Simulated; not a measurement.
# YZn: crystal structure

YZn (space group Pm3̄m, No. 221), a = 3.522 Å. This is the relaxed structure, by PBEsol.

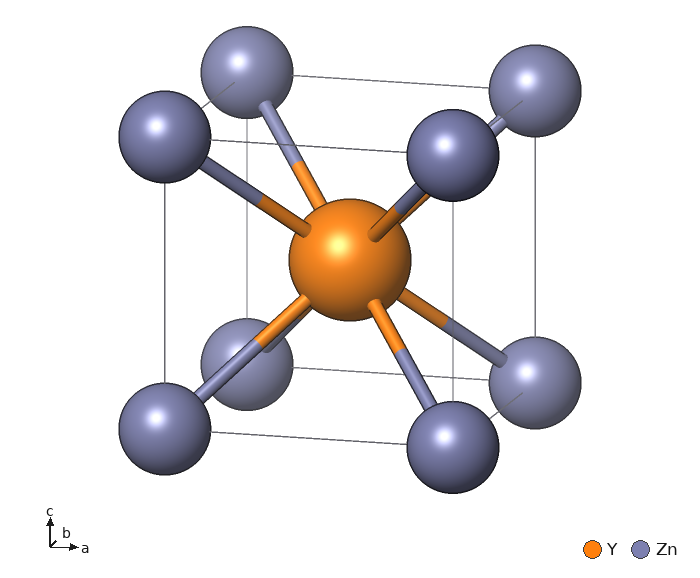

The frame is the conventional cell.

Each Y has eight Zn and six Y neighbours, eight at 3.05 Å and six at 3.52 Å. Around each Zn lie eight Y, at the corners of a regular cube, 3.05 Å away.

The conventional cell holds 1 formula unit in 43.7 Å³, which makes a density of 5.87 g/cm³. The run says nothing on whether this crystal structure is the stable one.

Measured cost: 1.8 min on 4 threads of Arm Neoverse V1, shared host (cell relaxation, PBEsol, YZn, 4 atoms, k-mesh 10×10×8, cutoff 420 eV).
